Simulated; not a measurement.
# The crystal structure of CrAgO₂

CrAgO₂ in the trigonal space group R3̄m, a = 2.966 Å and c = 18.454 Å. This is the relaxed structure, by PBEsol.

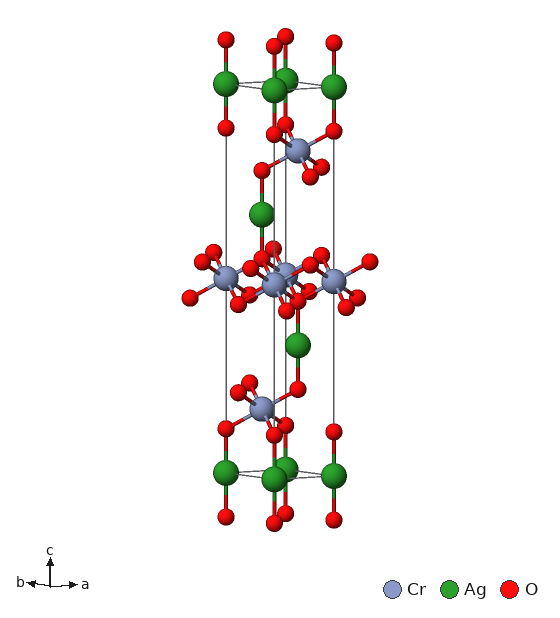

The frame is the conventional cell. Atoms beyond the cell are drawn where they complete the neighbours of those inside.

**How many O atoms surround each Cr, and how are they arranged?** Six O, at the corners of a distorted octahedron, 1.98 Å away.

**How many O atoms surround each Ag, and how are they arranged?** Two O, in a straight line, 2.09 Å away.

**And seen from O: to which atoms is it bound?** To one Ag and three Cr.

The run (cell relaxation, PBEsol, spin-polarised, CrAgO2, 4 atoms, k-mesh 9×9×9, cutoff 420 eV) took 19 s on 4 threads of Intel Xeon 6975P-C (Granite Rapids), shared host.
